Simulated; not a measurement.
# O_i (4-fold void) (−2) in a 96-atom cell of TiO2 (Pbcn), part 2 of 2

How does the lattice of TiO2 (Pbcn) respond to O_i (4-fold void) at charge −2, and which states lie at the filling edge? The model is a cell of 96 host atoms with 1 O put in.

Plane-wave PAW DFT, r2SCAN and PBEsol; relaxation and single points of a defect supercell at fixed charge in a uniform background.

So far: Set-up; Relaxation, r2SCAN.

## 2. Relaxation, r2SCAN (continued)

Level of this step: plane-wave PAW DFT, r2SCAN; relaxation of all atoms of a defect supercell at fixed charge in a uniform background; PAW set soft_1.

The steps of the relaxation:

```tsv
step	energy less that of the first step (eV)	largest force component (eV/Å)
1	0.0000	6.0458
2	-3.6513	3.4362
3	-5.3541	0.6524
4	-5.8617	0.6351
5	-6.1775	0.9113
6	-6.4536	0.4500
7	-6.6514	0.6268
8	-6.7697	0.4761
9	-6.8382	0.2906
10	-6.8581	0.2670
11	-6.8794	0.1086
12	-6.8803	0.1198
13	-6.8897	0.0311
14	-6.8901	0.0299
15	-6.8899	0.0441
16	-6.8906	0.0081
```

Relaxation step 15 was tried and not accepted.

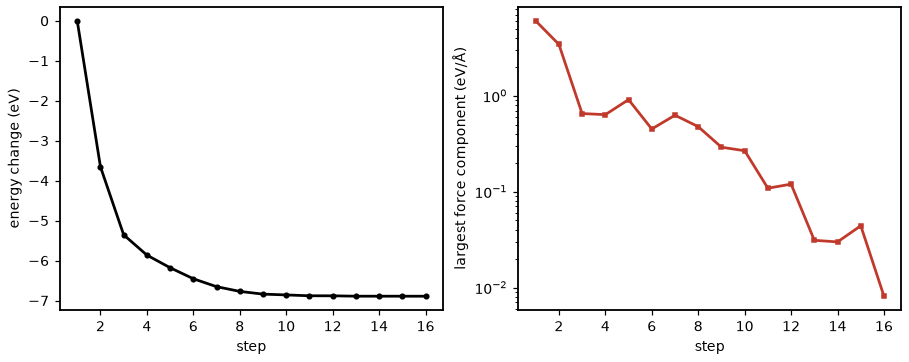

Energy and largest force along the relaxation.

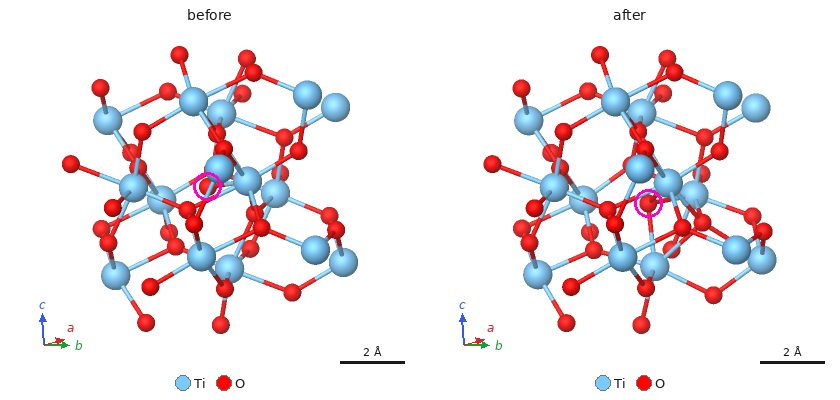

Before and after: the atoms that start within 5 Å of the centre. O97, which moves most, is ringed if it is among them.

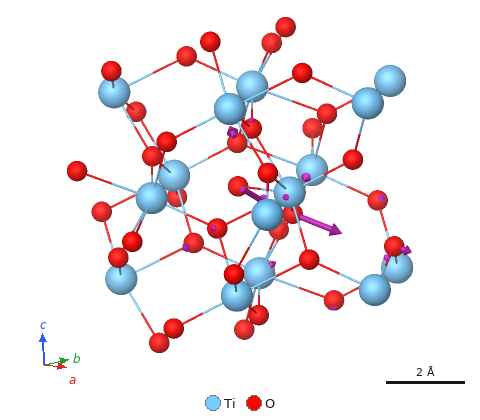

Displacements in the relaxation from the typed sites near the centre, exaggerated, the mean shift taken out; the longest in the cell stands for 1.00 Å.

The atoms that moved most (Å, from the sites as typed, ahead of the random displacement, the mean shift of all atoms taken out):

```tsv
atom	dx	dy	dz	length
O97	-0.217	0.866	-0.456	1.003
O9	0.673	0.511	-0.346	0.913
O12	-0.217	0.067	0.191	0.297
O56	0.197	0.096	-0.065	0.228
Ti1	0.095	-0.182	-0.059	0.214
O10	-0.146	-0.027	-0.083	0.170
Ti3	0.073	0.098	0.078	0.145
Ti50	-0.033	-0.080	0.090	0.125
```

The largest force component ends at 0.0081 eV/Å, within the tolerance of 0.02 eV/Å. The energy fell by 6.89 eV, counted from the randomly displaced start.

Neighbours of O97 at the end:

```tsv
atom	distance (Å)
O9	1.886
Ti52	1.964
Ti3	1.995
Ti1	2.040
O12	2.247
O10	2.342
O31	2.476
O23	2.479
```

## 3. Levels and charges at this geometry

The relaxed structure is kept and the sampling changed to a 2×2×2 shifted mesh. This run also reports how far each state near the gap is spread, and the spin density at the nuclei.

The sampling is now a 2×2×2 shifted mesh.

Input file qm2_M2.point/input.yaml:

```yaml
crystal:
  checkpoint: "../qm2_M2.relax.run"
  host: checkpoint
total_charge: -2
basis:
  ecutwfc: 500
  xc_grid: 2
hamiltonian:
  xc: r2scan
  pseudopotentials: { kind: paw, paw: { folder: soft_1 } }
kpoints:
  mp_grid: { grid: [2, 2, 2], shift: [0.5, 0.5, 0.5] }
magnetization:
  spin_polarized: true
  initial_magnetization: 2
  spin_locking: { lock_magnetization: hard }
scf:
  occupations: { method: fermi_dirac, width: 0.01 }
  max_iter: 100
output:
  forces: true
  eigenvalues: true
  charged_corrections:
    epsilon: [8.12, 6.56, 7.66]
    static_epsilon: [96.87, 32.6, 88.33]
    defect_position: [0.312369, 0.062218, 0.378465]
  eigenstates: { localisation: true }
  populations: true
  efg: {}
checkpoint:
  read: "../qm2_M2.relax.run"
  write: "../qm2_M2.point.run"
  compress: false
  write_wavefunctions: false
  write_every: 100000
```

Command:

```console
$ dft run input.yaml --threads 10 --pin off --max-ram 37683MiB --backend cuda --events-out ev --progress --plain --runs-dir out
```

Numbers of over 12 decimals in the logs are rounded to 6 here.

The program printed:

```text
[...]
crystal.checkpoint: the structure is that of <dir>, a `relax` run, at its step 16: its result, under r2scan at a charge of -2 e; 97 atoms read, 0 with a starting moment; crystal.structure_sha256 for this input is
[...]
GPU FFT provider: cuFFT
GPU libraries: cuBLAS 13.8.2, cuFFT 12.4.0, cuSOLVER 12.3.4
Crystal: 97 atoms, lattice volume = 981.528 Å³
Basis set: ecut = 500 eV, 24899 PW (Γ), exchange–correlation on 144×162×144 points (8 copies of the dense FFT grid, shifted against one another)
Bands: 486, of which v1, the nominal top of the filled ones, is band 388 counted from 1 (387 counted from 0)
Symmetry: 1 space group operations
[...]
k-points: 4 of 8 (time reversal used)
[...]
Stability of the state it starts from, as read at its close in the collinear treatment: not read, because the mixer in use, unlike msr1, does not test its closes by its own steps (another_mixer); its run was given moments
Starting moments: Σ|m| = 2 μB on 97 of 97 sites; this step starts from the density that it was given
[...]
GPU buffer pool allocated for 419904 grid points (all kernels)
[...]
SCF iter   9: F=-117222.490613 eV  HF=-117222.490613 eV  |F-HF|=1.62e-8  |Δ(HF+E_count)|=   7.18e-8  Δρ=1.45e-6 (↑1.45e-6 ↓1.39e-6)  dr2=4.63e-8  dr2_τ=7.54e-10  dr2_m=2.56e-10  M=2.000 μB ∫|m|=2.236 μB  ethr=1.29e-11  ⟨swp⟩=4.1  Hψ=10241  notcnv=0
SCF 1 converged in 9 iterations: F = -117222.490613 eV  dr2 = 4.63e-8
[...]
this state was not tested for a lower state beside it, because the mixer in use, unlike msr1, does not test its closes by its own steps (another_mixer; see scf.mixing.algorithm and scf.lower_state_search)
SCF converged after 9 iterations
Magnetization: 2.0000 μB (389.0000 up, 387.0000 down)
Absolute magnetization: 2.2347 μB (∫|ρ↑−ρ↓|, with the PAW one-centre terms)
[...]
Per-site moments (μB) at R_I (Å): [(0.245406, 0.804742), (0.017892, 0.764656), (0.223733, 0.796988), [... 94 left out ...]
Free energy (F): -117222.490613 eV
[...]
Internal energy: -117222.490613 eV  (E = F + TS)
E sigma→0 (E₀):  -117222.490613 eV
Entropy (-TS):   -0.000000 eV (-0.000 meV/atom)
Fermi energy:    11.232864 (↑ 11.660095, ↓ 9.899699) eV
[...]
--- Forces (eV/Å), atoms counted from 1 ---
  atom   1  Ti    -0.00460536    -0.02109714    -0.03170206
  atom   2  Ti     0.02082852    -0.01001003    -0.00771890
  atom   3  Ti     0.01282642     0.00884455     0.01183072
  [... 5 atoms left out ...]
  atom   9  O     -0.00708029     0.00260595     0.01908466
  atom  10  O     -0.00778371    -0.00995720     0.00562173
  [... 1 atom left out ...]
  atom  12  O      0.01690339    -0.00156793     0.00335575
  [... 10 atoms left out ...]
  atom  23  O     -0.00969054    -0.00196801     0.00296301
  [... 1 atom left out ...]
  atom  25  Ti    -0.00212236    -0.00462593    -0.01329941
  [... 4 atoms left out ...]
  atom  30  O      0.00790765     0.00284767     0.00315409
  atom  31  O     -0.00118408     0.00177247     0.01399733
  [... 20 atoms left out ...]
  atom  52  Ti    -0.01229270    -0.00112941    -0.01239091
  [... 44 atoms left out ...]
  atom  97  O      0.00250387     0.01043240    -0.00872197
  max |Σ_I F_I| component: 1.27e-2 eV/Å
--- PAW observables at the nuclei: V_zz in 10²¹ V/m², potentials from the cell's mean, atoms counted from 1 ---
  [... 4 lines on atoms farther from the defect left out ...]
  atom   3  Ti V_zz =    +3.362876   η = 0.5393   by run symmetry: allowed
            electrostatic potential = -2526.885398 V   contact ρ = 57382.924260 e/Å³   contact ρ_s (e/Å³): all electrons -0.453904, valence +0.087390
  [... 10 lines on atoms farther from the defect left out ...]
  atom   9  O  V_zz =    +8.532388   η = 0.5084   by run symmetry: allowed
[...]
atom  10  O  V_zz =    -3.869558   η = 0.7880   by run symmetry: allowed
[...]
atom  12  O  V_zz =    -3.201417   η = 0.5039   by run symmetry: allowed
[...]
atom  23  O  V_zz =    -3.246518   η = 0.5166   by run symmetry: allowed
[...]
atom  25  Ti V_zz =    +2.743200   η = 0.5495   by run symmetry: allowed
[...]
atom  30  O  V_zz =    -2.825398   η = 0.5056   by run symmetry: allowed
[...]
atom  31  O  V_zz =    -3.521812   η = 0.5534   by run symmetry: allowed
[...]
atom  52  Ti V_zz =    -3.960916   η = 0.9545   by run symmetry: allowed
[...]
atom  97  O  V_zz =    +5.950637   η = 0.4594   by run symmetry: allowed
[...]
F Makov-Payne    = n/a  (the rows are of the electrons' constant alone; dft place-levels tells what screens the charge)
[...]
--- Band table (eV; the first three rows and the last of 8) ---
[...]
[... further k-points left out ...]
--- Löwdin populations: 97 sites ---
  site symbol       q [e]    m [muB]
     0     Ti     10.6127     0.3528
     1     Ti     10.5279     0.0240
     2     Ti     10.6038     0.3230
  [... 5 atoms left out ...]
     8      O      6.5786     0.4309
     9      O      6.7111     0.0087
  [... 1 atom left out ...]
    11      O      6.6952     0.0382
  [... 10 atoms left out ...]
    22      O      6.7163    -0.0020
  [... 1 atom left out ...]
    24     Ti     10.5262     0.0027
  [... 4 atoms left out ...]
    29      O      6.7336     0.0031
    30      O      6.7069     0.0023
  [... 20 atoms left out ...]
    51     Ti     10.5563     0.0906
  [... 44 atoms left out ...]
    96      O      6.5162     0.4309
  spilling = 0.003281 (of n_electrons = 776.000000)
```

Wall time 19 s (1 × NVIDIA H100 80GB HBM3 with 10 threads of AMD EPYC 7R13 (Zen 3), shared host); peak memory 3.7 GiB; 2.2 min of CPU time.

The column dr2 measures how far the density is from self-consistency, as an energy; F and HF (Harris–Foulkes) agree once it is small.

Under r2SCAN at a 2×2×2 shifted mesh the largest force component on this structure is 0.03 eV/Å.

From eigenstates.tsv, first k-point; energies on the run's zero. The participation number counts the atoms that a state is spread over, of 97; bands count from 0.

```tsv
spin	band	energy (eV)	occupation	participation	largest share on	share
down	381	8.479	1.00	42.6	O77	0.06
down	382	8.509	1.00	42.1	O6	0.05
down	383	8.535	1.00	43.7	O23	0.05
down	384	8.561	1.00	50.5	O68	0.05
down	385	8.725	1.00	14.6	O10	0.20
down	386	8.830	1.00	11.7	O12	0.23
down	387	10.968	0.00	5.9	O97	0.29
down	388	11.843	0.00	30.5	Ti38	0.06
down	389	11.861	0.00	35.2	Ti27	0.06
down	390	11.879	0.00	40.1	Ti52	0.05
down	391	11.909	0.00	37.6	Ti50	0.06
up	383	8.513	1.00	50.5	O18	0.04
up	384	8.542	1.00	44.5	O69	0.05
up	385	8.616	1.00	30.0	O10	0.10
up	386	8.694	1.00	22.6	O10	0.12
up	387	9.469	1.00	5.6	O9	0.28
up	388	11.491	1.00	7.3	Ti1	0.27
up	389	11.828	0.00	35.7	Ti38	0.06
up	390	11.847	0.00	36.9	Ti27	0.06
up	391	11.868	0.00	38.2	Ti74	0.05
up	392	11.893	0.00	37.4	Ti86	0.06
up	393	11.905	0.00	34.5	Ti76	0.06
```

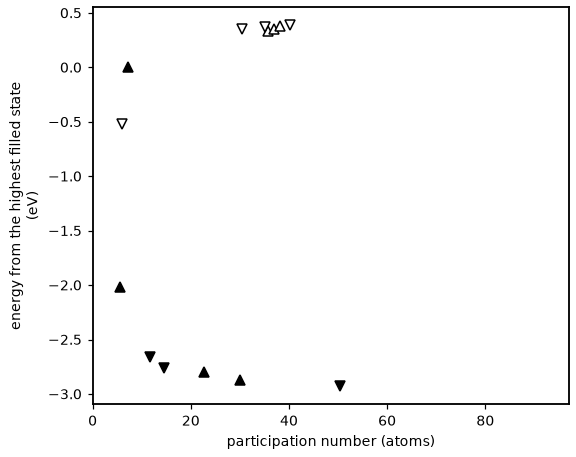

States next to the filling edge at the first k-point: energy against spread. Filled marks are occupied, open marks empty; triangles up and down are the spins.

Under r2SCAN at the first k-point of a 2×2×2 shifted mesh, the highest filled state is spin up, spread over 7 of 97 atoms, and the lowest empty one, 0.52 eV below it, is spin down, spread over 6 of 97 atoms.

Valence electrons by atom (Löwdin), nearest atoms first, with the excess over far atoms of the same element, which can also hold differences between inequivalent host sites (the log counts sites from 0):

```tsv
atom	distance from the centre (Å)	electrons	excess
O97	1.00	6.516	-0.205
Ti52	1.66	10.556	0.027
O31	1.78	6.707	-0.014
O23	1.80	6.716	-0.004
O30	2.37	6.734	0.013
O9	2.54	6.579	-0.142
O12	2.55	6.695	-0.026
Ti25	2.57	10.526	-0.003
```

The largest moments in the atoms' spheres: O97 0.38, O9 0.38, Ti1 0.25, Ti3 0.22, O56 0.08, Ti52 0.07 μB.

Contact couplings A = (2/3) μ0 ge μB gN μN ρs / (2S h), for each element's most abundant magnetic isotope:

```tsv
atom	isotope	distance from the centre (Å)	contact spin density (e/Å³)	A (MHz)
O9	17O	2.54	0.560	-25.1
O97	17O	1.00	0.421	-18.9
O56	17O	4.55	0.218	-9.8
Ti1	47Ti	2.89	-0.459	8.6
Ti3	47Ti	2.72	-0.454	8.5
O10	17O	2.60	0.0847	-3.8
O12	17O	2.55	0.0774	-3.5
Ti52	47Ti	1.66	-0.184	3.5
O11	17O	3.35	-0.0273	1.2
O7	17O	4.41	-0.0254	1.1
```

## 4. Single point, PBEsol

PBEsol on the same structure is run to see how far the result rests on the functional, though not on the errors that semilocal functionals share; the sampling changes too, to one point at (¼, ¼, ¼), so differences hold both changes. This run also reports how far each state near the gap is spread, and the spin density at the nuclei.

The sampling is now one point at (¼, ¼, ¼).

Input file qm2_M2.pbesol/input.yaml:

```yaml
crystal:
  checkpoint: "../qm2_M2.relax.run"
  host: checkpoint
total_charge: -2
basis:
  ecutwfc: 420
  xc_grid: 2
hamiltonian:
  xc: pbesol
  pseudopotentials: { kind: paw, paw: { folder: soft_1 }, xc_functional: pbe }
kpoints:
  mp_grid: { grid: [1, 1, 1], shift: [0.25, 0.25, 0.25] }
magnetization:
  spin_polarized: true
  initial_magnetization: 2
  spin_locking: { lock_magnetization: hard }
scf:
  occupations: { method: fermi_dirac, width: 0.01 }
  max_iter: 100
output:
  forces: true
  eigenvalues: true
  charged_corrections:
    epsilon: [8.12, 6.56, 7.66]
    static_epsilon: [96.87, 32.6, 88.33]
    defect_position: [0.312369, 0.062218, 0.378465]
  eigenstates: { localisation: true }
  populations: true
  efg: {}
checkpoint:
  write: "../qm2_M2.pbesol.run"
  compress: false
  write_wavefunctions: false
  write_every: 100000
```

The program printed:

```text
[...]
GPU FFT provider: cuFFT
GPU libraries: cuBLAS 13.8.2, cuFFT 12.4.0, cuSOLVER 12.3.4
Crystal: 97 atoms, lattice volume = 981.528 Å³
Basis set: ecut = 420 eV, 19195 PW (Γ), exchange–correlation on 128×150×144 points (8 copies of the dense FFT grid, shifted against one another)
Bands: 486, of which v1, the nominal top of the filled ones, is band 388 counted from 1 (387 counted from 0)
Symmetry: 1 space group operations
[...]
k-points: 1
[...]
Starting moments: Σ|m| = 2 μB on 4 of 97 sites
[...]
GPU buffer pool allocated for 345600 grid points (all kernels)
[...]
SCF iter   1: F=—  HF=-115728.993226 eV  |F-HF|=—  |Δ(HF+E_count)|=         —  Δρ=2.80e-2 (↑2.80e-2 ↓2.80e-2)  dr2=2.66e1  dr2_m=2.09e-1  M=2.000 μB ∫|m|=2.078 μB  β_m=0.30  ethr=3.10e-3  ⟨swp⟩=4.0  Hψ=2955  notcnv=0  defer=7
[...]
atom  52  Ti V_zz =    -4.099338   η = 0.9508   by run symmetry: allowed
[...]
atom  97  O  V_zz =    +5.192111   η = 0.4546   by run symmetry: allowed
[...]
--- Band table (eV) ---
[...]
--- Löwdin populations: 97 sites ---
  site symbol       q [e]    m [muB]
     0     Ti     10.7155     0.2913
     1     Ti     10.6441     0.0252
     2     Ti     10.7085     0.2701
  [... 5 atoms left out ...]
     8      O      6.5299     0.3821
     9      O      6.6521     0.0127
  [... 1 atom left out ...]
    11      O      6.6348     0.0464
  [... 10 atoms left out ...]
    22      O      6.6582    -0.0011
  [... 1 atom left out ...]
    24     Ti     10.6438     0.0050
  [... 4 atoms left out ...]
    29      O      6.6745     0.0032
    30      O      6.6490     0.0030
  [... 20 atoms left out ...]
    51     Ti     10.6754     0.1141
  [... 44 atoms left out ...]
    96      O      6.4711     0.3984
  spilling = 0.003357 (of n_electrons = 776.000000)
[key lines of the parts left out:]
SCF converged after 15 iterations
Magnetization: 2.0000 μB (389.0000 up, 387.0000 down)
Free energy (F): -115728.156159 eV
Fermi energy:    11.040833 (↑ 11.567746, ↓ 9.804299) eV
```

Wall time 9.6 s (1 × NVIDIA H100 80GB HBM3 with 10 threads); peak memory 1.8 GiB; 54 s of CPU time.

Under PBEsol at one point at (¼, ¼, ¼) the largest force component on this structure is 0.24 eV/Å, so it isn't at rest in these settings.

Under PBEsol at one point at (¼, ¼, ¼), the highest filled state is spin up, spread over 10 of 97 atoms, and the lowest empty one, 0.85 eV below it, is spin down, spread over 6 of 97 atoms.

The largest moments in the atoms' spheres: O97 0.35, O9 0.33, Ti1 0.20, Ti3 0.18, O56 0.08, Ti52 0.08 μB.

Isotropic hyperfine couplings from the contact spin densities (Fermi contact term with core polarisation, no dipolar part), the largest:

```tsv
atom	isotope	distance from the centre (Å)	contact spin density (e/Å³)	A (MHz)
O9	17O	2.54	0.205	-9.2
O56	17O	4.55	0.136	-6.1
Ti1	47Ti	2.89	-0.313	5.9
Ti3	47Ti	2.72	-0.306	5.7
O97	17O	1.00	0.120	-5.4
```

From the caveats of place-levels on the r2SCAN run of this state at a 2×2×2 shifted mesh, each cut to its opening words:

- charge −2 (2 μB): it parts from the run that its charge is read beside by 2 carriers, of which the mean alone is read, by the spins about the atoms: that is narrow, but one of [...]
- charge −2 (2 μB): its displacements don't fall off away from the defect: farther atoms stand 0.033 Å off the host's places
- charge −2 (2 μB): its moments are held at its close (magnetization.spin_locking), by a field of 0.265 eV a Bohr magneton, and its energy and levels are of the state that this [...]
- charge −2 (2 μB): flagged: stability check not made

## 5. What came out

```
charge                                                                     : −2
total moment                                                               : 2.00 μB, locked in the input
energy over the lowest state of this charge, uncorrected                   : 1.38 eV
energy gained in the first finished relaxation of this state as set up     : 6.89 eV, from the start as set up
largest displacement from the places given at the start (r2SCAN)           : 1.00 Å
neighbours of O97 (r2SCAN)                                                 : O 1.89, Ti 1.96, Ti 1.99, Ti 2.04, O 2.25, O 2.34 Å
correction by place-levels, image charge and alignment (r2SCAN)            : -0.28 eV
highest filled state at the first k-point (r2SCAN, 2×2×2 shifted mesh)     : spin up, spread over 7 of 97 atoms
lowest empty state at the first k-point (r2SCAN, 2×2×2 shifted mesh)       : 0.52 eV below it, spin down, spread over 6 of 97 atoms
largest moment in an atom's sphere (r2SCAN, 2×2×2 shifted mesh)            : 0.38 μB on O97; 1 other comes within a tenth of that
largest contact hyperfine coupling (r2SCAN, 2×2×2 shifted mesh)            : -25 MHz (17O, O9)
highest filled state at the first k-point (PBEsol, one point at (¼, ¼, ¼)) : spin up, spread over 10 of 97 atoms
lowest empty state at the first k-point (PBEsol, one point at (¼, ¼, ¼))   : 0.85 eV below it, spin down, spread over 6 of 97 atoms
largest moment in an atom's sphere (PBEsol, one point at (¼, ¼, ¼))        : 0.35 μB on O97; 1 other comes within a tenth of that
```

At charge −2 the cell relaxes by 6.89 eV from its start (a figure that depends in part on that start) in its first finished relaxation; after the last one (r2SCAN) atoms stand up to 1.00 Å from the places given at the start; at the first k-point (r2SCAN, 2×2×2 shifted mesh) the highest filled state is spread over 7 of 97 atoms and the lowest empty one lies 0.52 eV below it. place-levels (r2SCAN) holds charge −2 at 0 μB (lowest) and 2 μB (1.42 eV over the lowest), and puts (−1/−2) at 1.47 eV (no change of the lowest state) above the valence top, with a gap of 3.05 eV. Another run of this charge, with another spin or start, lies 1.38 eV lower under r2SCAN at a 2×2×2 shifted mesh, so this is not the ground state. The energy fell by 6.891 eV from the randomly displaced start; against the sites as typed, O97 ends farthest off, by 1.00 Å, once the mean shift is taken out. O97 ends 1.00 Å from where it was put, so the defect's name tells the start alone. Limits (r2SCAN results): r2SCAN makes the gap too small and tends to spread out bound carriers.

[Logs are printed without paths, hosts, clocks, repeated set-up lines and the standing remarks that a program may print on its own settings, such as how far it seeks lower states.]

[Hosts, paths, dates, database ids (printed as entryN), source tags and the programs' standing remarks are cut or masked in the printed files.]

[A defect's name tells the site on which it was built; relaxed atoms can leave that site.]

[For some hosts the program warned that the k-mesh of the response run may be too coarse for force constants and the static dielectric constant; such warnings are not shown here.]
